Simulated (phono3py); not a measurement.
# HgS: how well the lattice conducts heat

HgS in the trigonal space group P3₂21, with a = 4.465 Å and c = 9.759 Å. PBE force constants from the unnamed code, conductivity by phono3py; third-order terms from a 2 × 2 × 1 supercell, between atoms up to 3.8 Å apart, 13 × 13 × 5 phonon wavevectors.

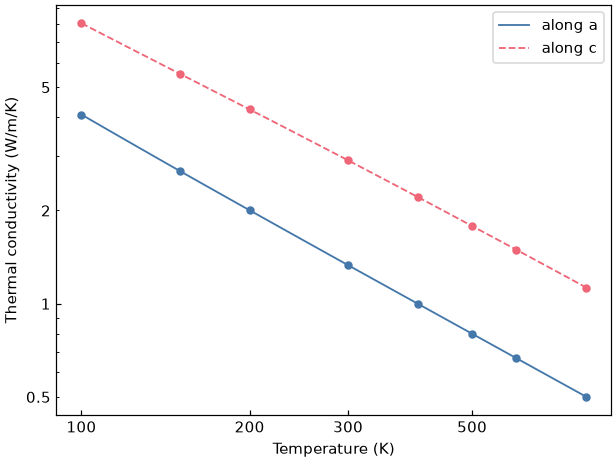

At 300 K the lattice conducts 1.3 W/m/K along a and 2.9 W/m/K along c. From 300 K up the conductivity along a falls as T to the power −1.00, close to the 1/T that scattering between three phonons gives. Three-phonon scattering and scattering by natural isotopes are included in the relaxation-time approximation, which counts normal processes as resistive and so tends to lie low. Four-phonon processes, which would lower the values, aren't included, nor are surfaces and defects, which limit real samples at low temperature.

Its chains are held together partly by dispersion forces, which PBE leaves out, so the cell and its soft modes are uncertain. Along one cell axis the force constants reach over a single cell, so the dispersion in that direction is only rough.

Values given without a source come from calculations.

Measured cost: 5.5 s on 8 threads of Arm Neoverse V1, shared host (phono3py, three-phonon scattering from given force constants, PBE, HgS, 6 atoms in the unit cell, supercell 2×2×1, third-order supercell 2×2×1, dense mesh 13×13×5). The earlier runs whose files it reads are not counted.
